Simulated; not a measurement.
# LaB₆: density of states, PBEsol, PBEsol+U and LDA

LaB₆ (space group Pm3̄m, No. 221), a = 4.157 Å. The same cell was run with PBEsol, PBEsol+U and LDA. Each set counts from its own Fermi level. Curves are smoothed (Gaussian, σ = 0.1 eV). An effective U acts on La f (6 eV).

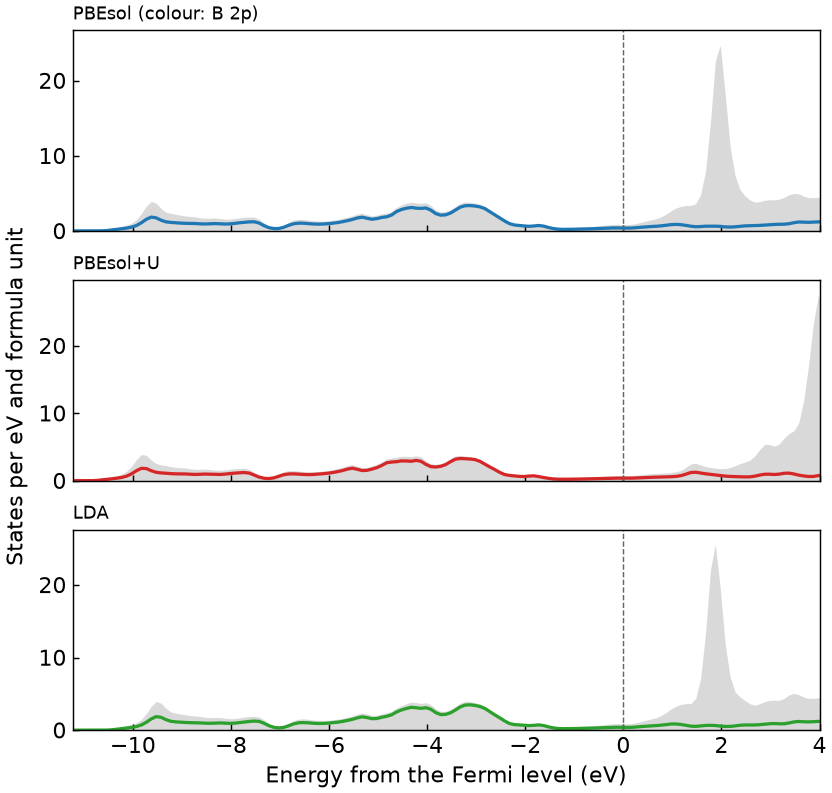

Means are taken over the group of filled bands that holds most of a shell.

| level | states at the Fermi level (per eV and formula unit) | mean energy of filled B 2p (eV) |
| --- | --- | --- |
| PBEsol | 0.86 | −5.09 |
| PBEsol+U | 0.76 | −5.24 |
| LDA | 0.88 | −5.05 |

Counted from the Fermi level, the filled B 2p states lie at −5.05 eV on average with LDA and at −5.24 eV with PBEsol+U.

Values given without a source come from calculations.

What the underlying runs cost (SCF, bands and DOS, LaB6, 7 atoms, k-mesh 8×8×8, cutoff 420 eV, dense mesh 14×14×14), all on 2 threads of Arm Neoverse V2, shared host:

| level | wall time |
| --- | --- |
| PBEsol | 9.7 s |
| PBEsol+U | 11 s |
| LDA | 9.5 s |
